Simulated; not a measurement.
# The crystal structure of MgB₂

MgB₂ (space group P6/mmm, No. 191); a = 3.075 Å and c = 3.525 Å. This is the relaxed structure, by PBE.

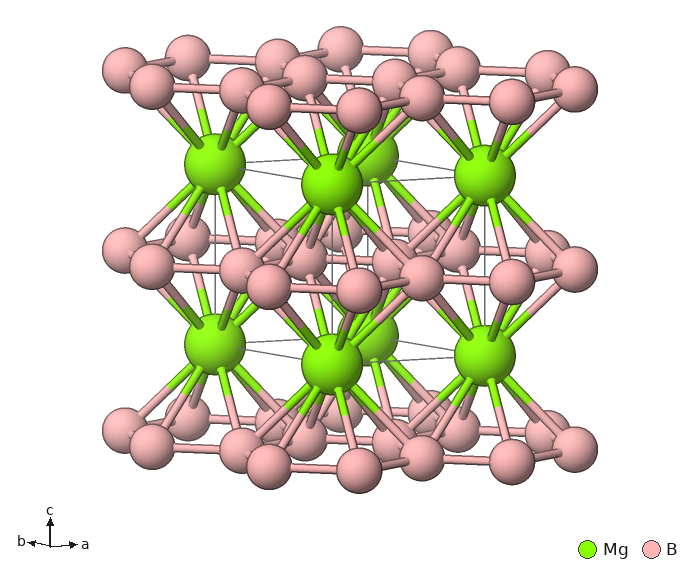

Thin lines mark the conventional cell. Atoms beyond the cell are drawn where they complete the neighbours of those inside.

Each Mg has twelve B neighbours, 2.50 Å away. Each B is bound to three B and six Mg. Taken together, the bonds run through the whole crystal in three dimensions.

The conventional cell holds 1 formula unit in 28.9 Å³, which makes a density of 2.64 g/cm³.

Run time: 12 s on 4 threads of Arm Neoverse V2, shared host (cell relaxation, PBE, MgB2, 3 atoms, k-mesh 24×24×18, cutoff 420 eV).
